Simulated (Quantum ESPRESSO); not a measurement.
# Band structure of ZnO

Zincite (ZnO) (space group P6₃mc, No. 186), a = 3.298 Å and c = 5.253 Å. The bands below were computed with PBE in Quantum ESPRESSO (a plane-wave cutoff of 1143 eV and 9 × 9 × 4 k-points). Dots are the computed points. Zero is the top of the valence band.

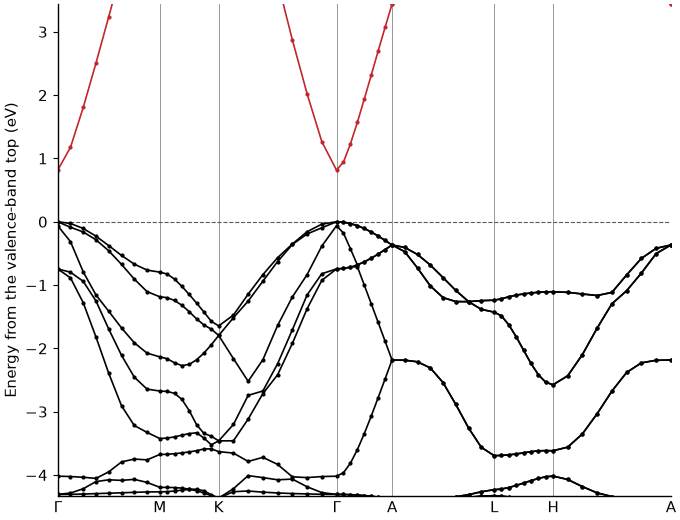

Both band edges lie at Γ on this path. The gap is 0.82 eV and direct on this path, to within 0.01 eV. PBE as a rule gives too small a gap, so the measured one is probably larger.

```
point  highest filled (eV)  lowest empty (eV)  difference (eV)
    Γ                 0.00               0.82             0.82
    M                −0.80               5.67             6.46
    K                −1.65               7.49             9.13
    A                −0.37               3.44             3.80
    L                −1.24               5.73             6.97
    H                −1.10               7.89             8.99
```

Some of these levels lie outside the frame of the plot.

The run (Quantum ESPRESSO's pw.x, bands at fixed density, PBE, ZnO, 4 atoms, cutoff 84 Ry) took 22 s on 4 MPI ranks of Arm Neoverse V1, shared host. The earlier runs whose files it reads are not counted.

[This study's Quantum ESPRESSO runs used version 7.5.]
